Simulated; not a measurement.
# Ge vacancy in Ge₃N₄: how the atoms around it move

A Ge vacancy in Ge₃N₄, a crystal with space group P6₃/m: charge state −3, in a supercell of 55 atoms whose total spin moment was set to 1 μB. The atoms were relaxed with PBEsol.

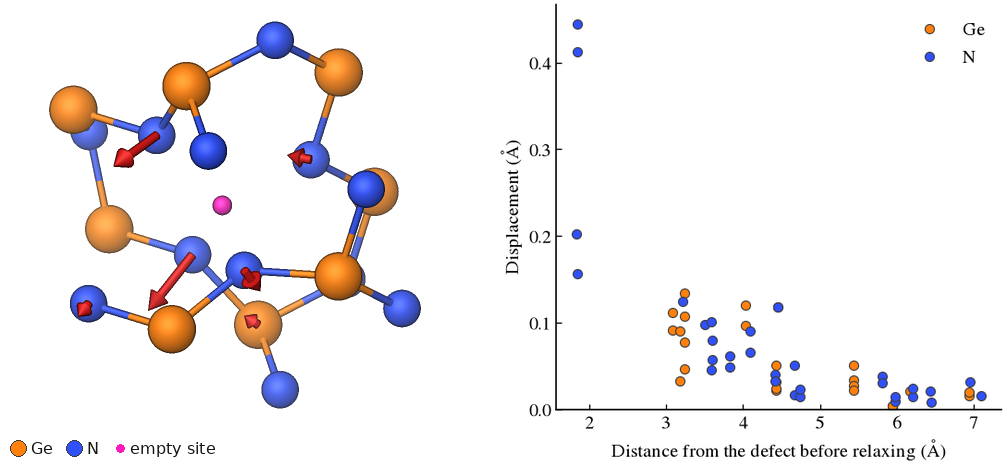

Left: the surroundings of the defect before relaxing, with arrows 3 times as long as the displacements. Right: how far each atom moves.

The nearest neighbours of the empty site are four N. Some of them move toward it and others away: N from 1.84–1.85 Å to 1.75–2.05 Å. Most of their motion is sideways. The largest displacement is 0.44 Å; beyond 4.0 Å, half the shortest distance between a defect and its periodic image, no atom moves by more than 0.12 Å.

Run time: 4 min on 4 threads of Arm Neoverse V2, shared host (relaxation of atoms, PBEsol, spin-polarised, Ge23N32, 55 atoms, charge -3, k-mesh 1×1×1, cutoff 420 eV).
